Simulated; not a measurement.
# AlAs+ (doublet): correlated methods under varied settings

What do other methods and options give for AlAs+ (doublet) at this geometry, and how long do they take?

Computed with an electronic-structure code, Gaussian basis. Level: the settings change from run to run.

12 further runs of the same task are left out: 4 that didn't finish, 8 set aside as unsound or not needed.

### 1 The geometry

The geometry is a PBE0/def2-TZVP stationary point (not a proven minimum) of the parent state, kept for this charge and spin. No spin-orbit coupling is included. The filled d shell of As may be among the frozen orbitals whatever the setting's name suggests; the logs give the count.

2 atoms, charge 1, spin multiplicity 2.

Atoms are counted from 1 here; the program's logs count them from 0.

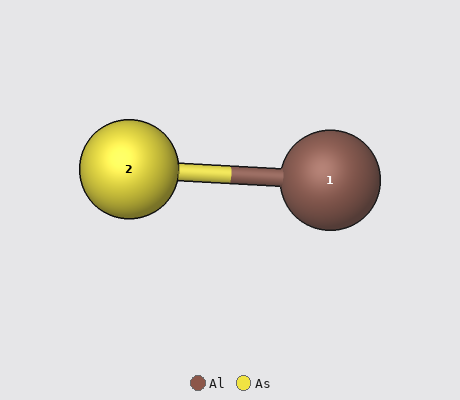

The structure; aluminium brown, arsenic yellow; atoms are numbered from 1 in the order of the file.

### 2 CCSD on ROHF/6-31G

File in.yaml:

```yaml
crystal:
  periodic: [false, false, false]
  atoms:
    - {symbol: Al, position_ang: [0.000000, 0.000000, 0.000000]}
    - {symbol: As, position_ang: [0.000000, 0.000000, 2.162000]}
basis:
  gaussian: {orbitals: 6-31G}
total_charge: 1
magnetization: {spin_polarized: false, initial_magnetization: 1}
correlation: {method: ccsd, electrons: all}
accuracy: high
scf: {omitted_lower_state_checks: [cluster_reference]}
```

Run with:

```bash
$ dft run in.yaml --threads 1 --pin off --events-out ev --progress --plain --max-ram 2393MiB
```

Output, shortened:

```text
Functional definition: HF
  name "HF"
  cite "Fock, Z. Phys. 61, 126 (1930) doi:10.1007/BF01340294"
  parent pbe
[...]
679 factors; integrals over basis functions are off by at most 4.7e-9 eV
[...]
mean field -67358.81471041 eV, -2475.3907831632 hartree, gradient 2.9e-8 eV, S^2 0.750000; 10 other end points of the search recorded, 0 dependent functions left out
reference -67358.81471041 eV, -2475.3907831632 hartree; 23, 22 occupied and 19, 20 virtual orbitals, 679 factors
second order -7.72042451 eV of doubles, -0.01536816 eV of singles
cycle   1  -7.32728739 eV  change    4.1e-1 eV  update   1.2e-1
[...]
cycle  27  -7.77611836 eV  change   -1.8e-9 eV  update   5.5e-9
WARN: the results are in doubt because among natural orbitals full CI differs from the method by -0.094 eV
Total energy: -67366.59082878 eV, -2475.6765502422 hartree
In doubt: among natural orbitals full CI differs from the method by -0.094 eV
Checks for a lower state left out: cluster_reference
```

Wall time 6.5 s (1 thread of Arm Neoverse V2, shared host).

From the report: correlation -7.7761 eV; T1 0.021; largest double amplitude 0.18. Mind the lines of doubt at the end of the log.

### 3 CCSD on ROHF/def2-mTZVP

File in.yaml:

```yaml
crystal:
  periodic: [false, false, false]
  atoms:
    - {symbol: Al, position_ang: [0.000000, 0.000000, 0.000000]}
    - {symbol: As, position_ang: [0.000000, 0.000000, 2.162000]}
basis:
  gaussian: {orbitals: def2-mTZVP}
total_charge: 1
magnetization: {spin_polarized: false, initial_magnetization: 1}
hamiltonian: {pseudopotentials: {relativity: scalar}}
correlation: {method: ccsd, electrons: outside_noble_gas}
```

Same command.

Output, shortened:

```text
Functional definition: HF
  name "HF"
  cite "Fock, Z. Phys. 61, 126 (1930) doi:10.1007/BF01340294"
  parent pbe
[...]
564 factors; integrals over basis functions are off by at most 9.9e-4 eV
[...]
mean field -67909.38537939 eV, -2495.6238820579 hartree, gradient 6.1e-6 eV, S^2 0.750000; 12 other end points of the search recorded, 0 dependent functions left out
[...]
determinant -67909.38537939 eV, -2495.6238820579 hartree, with singles and doubles -67913.53835318 eV, -2495.7765010298 hartree
determinant -67909.34294131 eV, -2495.6223224872 hartree, with singles and doubles -67912.92683231 eV, -2495.7540280521 hartree
determinant -67908.14842328 eV, -2495.5784247593 hartree, with singles and doubles -67911.84510917 eV, -2495.7142754599 hartree
unrestricted determinant -67910.99618430 eV, -2495.6830780466 hartree, S^2 1.7883
19 core orbitals not correlated: weight in the atoms' cores, before any rotation towards them, 1.000 or more for the frozen orbitals, at most 0.000 for the correlated occupied ones
reference -67909.38537939 eV, -2495.6238820579 hartree; 4, 3 occupied and 35, 36 virtual orbitals, 564 factors
second order -3.45736560 eV of doubles, -0.04995380 eV of singles
cycle   1  -4.12056602 eV  change   -1.0e-1 eV  update   1.7e-2
[...]
cycle  11  -4.13107714 eV  change    3.3e-6 eV  update   5.0e-6
WARN: the results are in doubt because among natural orbitals full CI differs from the method by -0.099 eV
Total energy: -67913.51645653 eV, -2495.7756963427 hartree
Relativity: scalar
In doubt: among natural orbitals full CI differs from the method by -0.099 eV
```

Run time: 14 s. Hardware: 1 thread of Arm Neoverse V2, shared host.

From the report: correlation -4.1311 eV; T1 0.041; largest double amplitude 0.17. The program marks this result as in doubt; its last lines say why.

### 4 CISDT/6-31G

File in.yaml:

```yaml
crystal:
  periodic: [false, false, false]
  atoms:
    - {symbol: Al, position_ang: [0.000000, 0.000000, 0.000000]}
    - {symbol: As, position_ang: [0.000000, 0.000000, 2.162000]}
basis:
  gaussian: {orbitals: 6-31G}
total_charge: 1
magnetization: {spin_polarized: false, initial_magnetization: 1}
correlation: {active_space: {ras: {orbitals: [3, 1, 19], electrons: 7, max_holes: 3, max_particles: 3}, fixed_orbitals: true}}
scf: {lower_state_search: light}
```

Launched as before.

Output, shortened:

```text
Functional definition: HF
  name "HF"
  cite "Fock, Z. Phys. 61, 126 (1930) doi:10.1007/BF01340294"
  parent pbe
[...]
388 factors; integrals over basis functions are off by at most 3.3e-4 eV
[...]
mean field -67358.81448212 eV, -2475.3907747737 hartree, gradient 3.8e-6 eV, S^2 0.750000; 12 other end points of the search recorded, 0 dependent functions left out
reference -67358.81448212 eV, -2475.3907747737 hartree; 23, 22 occupied and 19, 20 virtual orbitals, 388 factors
state -67361.51934341 eV, -2475.4901765925 hartree
Total energy: -67361.51934341 eV, -2475.4901765925 hartree
```

It took 3.3 s on 1 thread of Arm Neoverse V2, shared host.

From the report: 40,254 determinants.

### 5 CCSD on ROHF/6-31G

File in.yaml:

```yaml
crystal:
  periodic: [false, false, false]
  atoms:
    - {symbol: Al, position_ang: [0.000000, 0.000000, 0.000000]}
    - {symbol: As, position_ang: [0.000000, 0.000000, 2.162000]}
basis:
  gaussian: {orbitals: 6-31G}
total_charge: 1
magnetization: {spin_polarized: false, initial_magnetization: 1}
correlation: {method: ccsd, electrons: valence}
accuracy: high
```

Launched as before.

Output, shortened:

```text
Functional definition: HF
  name "HF"
  cite "Fock, Z. Phys. 61, 126 (1930) doi:10.1007/BF01340294"
  parent pbe
[...]
679 factors; integrals over basis functions are off by at most 4.7e-9 eV
[...]
mean field -67358.81471041 eV, -2475.3907831632 hartree, gradient 2.9e-8 eV, S^2 0.750000; 10 other end points of the search recorded, 0 dependent functions left out
[...]
determinant -67358.81471041 eV, -2475.3907831632 hartree, with singles and doubles -67365.23153772 eV, -2475.6265972174 hartree
determinant -67358.70211587 eV, -2475.3866453901 hartree, with singles and doubles -67364.49036268 eV, -2475.5993595370 hartree
determinant -67357.46382213 eV, -2475.3411389346 hartree, with singles and doubles -67363.17082692 eV, -2475.5508674922 hartree
unrestricted determinant -67360.20551340 eV, -2475.4418942302 hartree, S^2 1.7741
14 core orbitals not correlated: weight in the atoms' cores, before any rotation towards them, 1.000 or more for the frozen orbitals, at most 0.000 for the correlated occupied ones
reference -67358.81471041 eV, -2475.3907831632 hartree; 9, 8 occupied and 19, 20 virtual orbitals, 679 factors
second order -6.12592388 eV of doubles, -0.01531457 eV of singles
cycle   1  -6.41379441 eV  change    3.0e-3 eV  update   2.9e-3
[...]
cycle  24  -6.41609970 eV  change  -6.4e-10 eV  update   1.2e-9
WARN: the results are in doubt because among natural orbitals full CI differs from the method by -0.094 eV
Total energy: -67365.23081011 eV, -2475.6265704781 hartree
In doubt: among natural orbitals full CI differs from the method by -0.094 eV
```

Run time: 9 s. Hardware: 1 thread of Arm Neoverse V2, shared host.

From the report: correlation -6.4161 eV; T1 0.034; largest double amplitude 0.18. Mind the lines of doubt at the end of the log.

### 6 HF/def2-mTZVP

File in.yaml:

```yaml
crystal:
  periodic: [false, false, false]
  atoms:
    - {symbol: Al, position_ang: [0.000000, 0.000000, 0.000000]}
    - {symbol: As, position_ang: [0.000000, 0.000000, 2.162000]}
basis:
  gaussian: {orbitals: def2-mTZVP, fitting: {mean_field: def2-universal-jkfit}}
total_charge: 1
magnetization: {spin_polarized: false, initial_magnetization: 1}
hamiltonian: {xc: hf}
output: {orbitals: {seedname: orbitals}}
```

Launched as before.

Output:

```text
Functional definition: HF
  name "HF"
  cite "Fock, Z. Phys. 61, 126 (1930) doi:10.1007/BF01340294"
  parent pbe
  exchange = exact_x
  correlation = 0
394 factors; integrals over basis functions are off by at most 8.6e-2 eV
mean field evaluation 1: about -67367.2298 eV, gradient 2.0e1 eV
mean field evaluation 2: about -67367.3684 eV, gradient 2.1e1 eV
mean field evaluation 4: about -67368.9353 eV, gradient 7.6e-1 eV
mean field evaluation 8: about -67368.9468 eV, gradient 1.3e-5 eV
mean field evaluation 16: about -67368.7491 eV, gradient 9.7e-1 eV
mean field evaluation 32: about -67366.2507 eV, gradient 1.7e1 eV
mean field evaluation 64: about -67368.8955 eV, gradient 5.0e-1 eV
mean field evaluation 96: about -67368.9468 eV, gradient 2.0e-6 eV
mean field -67368.94684108 eV, -2475.7631320974 hartree, gradient 2.0e-6 eV, S^2 0.750000; 2 other end points of the search recorded, 0 dependent functions left out
reference -67368.94684108 eV, -2475.7631320974 hartree; 23, 22 occupied and 35, 36 virtual orbitals, 394 factors
Total energy: -67368.94684108 eV, -2475.7631320974 hartree
```

It took 1.2 s on 1 thread of Arm Neoverse V2, shared host.

### 7 HF/6-31G

Changes to in.yaml since step 6:

```diff
@@ -6,3 +6,3 @@
 basis:
-  gaussian: {orbitals: def2-mTZVP, fitting: {mean_field: def2-universal-jkfit}}
+  gaussian: {orbitals: 6-31G}
 total_charge: 1
@@ -10,2 +10,3 @@
 hamiltonian: {xc: hf}
+scf: {lower_state_search: off}
 output: {orbitals: {seedname: orbitals}}
```

The command is unchanged.

Output:

```text
Functional definition: HF
  name "HF"
  cite "Fock, Z. Phys. 61, 126 (1930) doi:10.1007/BF01340294"
  parent pbe
  exchange = exact_x
  correlation = 0
these checks for a lower state are left out or cut short: stability, starts, cluster_reference, orbital_swaps, neighbouring_geometries, increment
388 factors; integrals over basis functions are off by at most 3.3e-4 eV
mean field evaluation 1: about -67356.8732 eV, gradient 1.9e1 eV
mean field evaluation 2: about -67356.8974 eV, gradient 1.9e1 eV
mean field evaluation 4: about -67358.7563 eV, gradient 1.2e0 eV
mean field evaluation 8: about -67358.8114 eV, gradient 3.5e-1 eV
mean field evaluation 16: about -67358.8145 eV, gradient 2.5e-4 eV
mean field -67358.81448212 eV, -2475.3907747737 hartree, gradient 3.8e-6 eV, S^2 0.750000; 0 other end points of the search recorded, 0 dependent functions left out
reference -67358.81448212 eV, -2475.3907747737 hartree; 23, 22 occupied and 19, 20 virtual orbitals, 388 factors
Total energy: -67358.81448212 eV, -2475.3907747737 hartree
Checks for a lower state left out: stability, starts, cluster_reference, orbital_swaps, neighbouring_geometries, increment
```

Wall time 0.33 s (1 thread of Arm Neoverse V2, shared host).

### 8 BCCD on UHF/STO-3G

File in.yaml:

```yaml
crystal:
  periodic: [false, false, false]
  atoms:
    - {symbol: Al, position_ang: [0.000000, 0.000000, 0.000000]}
    - {symbol: As, position_ang: [0.000000, 0.000000, 2.162000]}
basis:
  gaussian: {orbitals: STO-3G}
total_charge: 1
magnetization: {spin_polarized: true, initial_magnetization: 1}
correlation: {method: bccd, electrons: valence}
accuracy: high
```

The command is unchanged.

Output, shortened:

```text
Functional definition: HF
  name "HF"
  cite "Fock, Z. Phys. 61, 126 (1930) doi:10.1007/BF01340294"
  parent pbe
[...]
372 factors; integrals over basis functions are off by at most 4.5e-9 eV
[...]
mean field -66616.32753764 eV, -2448.1048828398 hartree, gradient 2.0e-8 eV, S^2 1.770524; 16 other end points of the search recorded, 0 dependent functions left out
determinant -66616.32753764 eV, -2448.1048828398 hartree, with singles and doubles -66617.43271163 eV, -2448.1454972347 hartree
determinant -66615.88699474 eV, -2448.0886931866 hartree, with singles and doubles -66617.48813288 eV, -2448.1475339279 hartree
determinant -66614.81320649 eV, -2448.0492321962 hartree, with singles and doubles -66616.60843126 eV, -2448.1152054897 hartree
determinant -66614.62866889 eV, -2448.0424505646 hartree, with singles and doubles -66616.18559273 eV, -2448.0996664605 hartree
[...]
determinant -66614.62866889 eV, -2448.0424505646 hartree, with singles and doubles -66616.13449050 eV, -2448.0977884882 hartree
determinant -66614.55994669 eV, -2448.0399250702 hartree, with singles and doubles -66616.14361599 eV, -2448.0981238436 hartree
determinant -66613.37553495 eV, -2447.9963987416 hartree, with singles and doubles -66614.85326978 eV, -2448.0507044951 hartree
14 core orbitals not correlated: weight in the atoms' cores, before any rotation towards them, 0.999 or more for the frozen orbitals, at most 0.000 for the correlated occupied ones
reference -66616.32753764 eV, -2448.1048828398 hartree; 9, 8 occupied and 4, 5 virtual orbitals, 372 factors
second order -0.59567046 eV of doubles, -0.00000000 eV of singles
cycle   1  -1.29713037 eV  change   -1.2e-2 eV  update   1.4e-2
[...]
cycle  39  -1.30119795 eV  change   5.5e-10 eV  update  2.4e-10
WARN: the results are in doubt because among natural orbitals full CI differs from the method by +0.652 eV
Total energy: -66617.62873559 eV, -2448.1527009825 hartree
In doubt: among natural orbitals full CI differs from the method by +0.652 eV
```

Run time: 9 s. Hardware: 1 thread of Arm Neoverse V2, shared host.

From the report: ⟨S²⟩ of the determinant 1.771 (pure doublet: 0.75); correlation -1.3012 eV; largest double amplitude 0.48. The determinant is far from a pure spin state, so its energy mixes those of several spin states (harmless only where they are near-degenerate, as at dissociation). Mind the lines of doubt at the end of the log.

### 9 CCSD(T)/6-31G

File in.yaml:

```yaml
crystal:
  periodic: [false, false, false]
  atoms:
    - {symbol: Al, position_ang: [0.000000, 0.000000, 0.000000]}
    - {symbol: As, position_ang: [0.000000, 0.000000, 2.162000]}
basis:
  gaussian: {orbitals: 6-31G}
total_charge: 1
magnetization: {spin_polarized: false, initial_magnetization: 1}
hamiltonian: {xc: {name: PBE0}, pseudopotentials: {relativity: none}}
correlation: {method: ccsd_t, electrons: outside_noble_gas}
output: {forces: true}
```

The command is unchanged.

Output, shortened:

```text
Functional definition: PBE0
  name "PBE0"
  cite "Adamo & Barone, J. Chem. Phys. 110, 6158 (1999) doi:10.1063/1.478522"
  cite "Perdew, Burke & Ernzerhof, Phys. Rev. Lett. 77, 3865 (1996) doi:10.1103/PhysRevLett.77.3865"
  parent pbe
[...]
388 factors; integrals over basis functions are off by at most 3.3e-4 eV
[...]
mean field -67406.79801640 eV, -2477.1541371338 hartree, gradient 1.1e-6 eV, S^2 0.750000; 6 other end points of the search recorded, 0 dependent functions left out
[...]
unrestricted determinant -67360.20533669 eV, -2475.4418877361 hartree, S^2 1.7741
19 core orbitals not correlated: weight in the atoms' cores, before any rotation towards them, 0.999 or more for the frozen orbitals, at most 0.000 for the correlated occupied ones
reference -67358.54514212 eV, -2475.3808767112 hartree; 4, 3 occupied and 19, 20 virtual orbitals, 388 factors
second order -2.40635822 eV of doubles, -0.14597143 eV of singles
cycle   1  -2.55179365 eV  change   -6.2e-3 eV  update   1.2e-1
[...]
cycle  19  -2.85053718 eV  change    1.2e-7 eV  update   1.7e-7
perturbative correction -0.16457722 eV, -0.0060481015 hartree
[...]
Total energy: -67361.56025653 eV, -2475.4916801220 hartree
Atom 0 at     0.000000     0.000000     0.000000 Å, force    -0.000000     0.000000    -3.283822 eV/Å
Atom 1 at     0.000000     0.000000     2.162000 Å, force     0.000000    -0.000000     3.283822 eV/Å
Dipole moment:     0.000000     0.000000    -1.100222 e Å
```

It took 6 s on 1 thread of Arm Neoverse V2, shared host.

From the report: correlation -3.0151 eV; T1 0.033; largest double amplitude 0.18. The orbitals are Kohn-Sham ones, so correlation energy and T1 don't compare with those on Hartree-Fock orbitals.

### 10 CCSDT(Q)/B on UHF/def2-mTZVP

File in.yaml:

```yaml
crystal:
  periodic: [false, false, false]
  atoms:
    - {symbol: Al, position_ang: [0.000000, 0.000000, 0.000000]}
    - {symbol: As, position_ang: [0.000000, 0.000000, 2.162000]}
basis:
  gaussian: {orbitals: def2-mTZVP}
total_charge: 1
magnetization: {spin_polarized: true, initial_magnetization: 1}
correlation: {method: ccsdt_q_b, electrons: outside_noble_gas}
```

The command is unchanged.

Output, shortened:

```text
Functional definition: HF
  name "HF"
  cite "Fock, Z. Phys. 61, 126 (1930) doi:10.1007/BF01340294"
  parent pbe
[...]
789 factors; integrals over basis functions are off by at most 1.5e-7 eV
[...]
mean field -67370.55500715 eV, -2475.8222311105 hartree, gradient 1.5e-6 eV, S^2 1.788585; 23 other end points of the search recorded, 0 dependent functions left out
determinant -67370.55500715 eV, -2475.8222311105 hartree, with singles and doubles -67373.53841935 eV, -2475.9318694864 hartree
determinant -67370.20989383 eV, -2475.8095484297 hartree, with singles and doubles -67373.34445585 eV, -2475.9247414592 hartree
determinant -67369.39653412 eV, -2475.7796580119 hartree, with singles and doubles -67373.04046233 eV, -2475.9135699035 hartree
determinant -67369.18644952 eV, -2475.7719375453 hartree, with singles and doubles -67372.77348484 eV, -2475.9037586619 hartree
[...]
determinant -67369.09775061 eV, -2475.7686779203 hartree, with singles and doubles -67373.03329472 eV, -2475.9133064988 hartree
determinant -67369.01722205 eV, -2475.7657185503 hartree, with singles and doubles -67373.08944994 eV, -2475.9153701652 hartree
19 core orbitals not correlated: weight in the atoms' cores, before any rotation towards them, 1.000 or more for the frozen orbitals, at most 0.000 for the correlated occupied ones
reference -67370.55500715 eV, -2475.8222311105 hartree; 4, 3 occupied and 35, 36 virtual orbitals, 789 factors
second order -2.32263617 eV of doubles, -0.00000000 eV of singles
cycle   1  -2.73775794 eV  change   -4.2e-1 eV  update   6.8e-2
[...]
cycle  28  -3.37883124 eV  change    1.9e-7 eV  update   2.7e-7
perturbative correction -0.13315744 eV, -0.0048934458 hartree
WARN: the results are in doubt because among natural orbitals full CI differs from the method by +0.709 eV
Total energy: -67374.06699583 eV, -2475.9512943140 hartree
In doubt: among natural orbitals full CI differs from the method by +0.709 eV
```

Run time: 42 s. Hardware: 1 thread of Arm Neoverse V2, shared host; peak memory 0.27 GiB.

From the report: ⟨S²⟩ of the determinant 1.789 (pure doublet: 0.75); correlation -3.5120 eV; T1 0.040; largest double amplitude 0.60. The determinant is far from a pure spin state, so its energy mixes those of several spin states (harmless only where they are near-degenerate, as at dissociation). The program marks this result as in doubt; its last lines say why.

### 11 All runs side by side

Where basis and cores are those of an earlier FCI/6-31G run (-67361.6938 eV), and the state is the same kind, the miss against it is given. † marks a result that the program doubts.

```csv
level,correlated,functions,energy (eV),from FCI (meV),time
CCSD on ROHF/6-31G †,all,42,-67366.5908,,6.5 s
CCSD on ROHF/def2-mTZVP (relativity set) †,outside noble gas,58,-67913.5165,,14 s
CISDT/6-31G,outside noble gas,42,-67361.5193,174.4,3.3 s
CCSD on ROHF/6-31G †,valence,42,-67365.2308,,9 s
HF/def2-mTZVP,,58,-67368.9468,,1.2 s
HF/6-31G,,42,-67358.8145,2879.3,0.33 s
BCCD on UHF/STO-3G †,valence,27,-66617.6287,,9 s
CCSD(T)/6-31G (on PBE0 orbitals),outside noble gas,42,-67361.5603,,6 s
CCSDT(Q)/B on UHF/def2-mTZVP †,outside noble gas,58,-67374.0670,,42 s
```

### 12 Summary of results

| quantity | value |
| --- | --- |
| runs | 9 |
| quickest | HF/6-31G, 0.33 s |
| slowest | CCSDT(Q)/B on UHF/def2-mTZVP †, 42 s |

Total energies in different bases, with other cores or another treatment of relativity can't be set against each other. CCSDT(Q)/B on UHF/def2-mTZVP † took 127 times as long as HF/6-31G; the jobs differ in more than the method. Hartree-Fock, CASSCF and CASCI lack dynamic correlation by design.
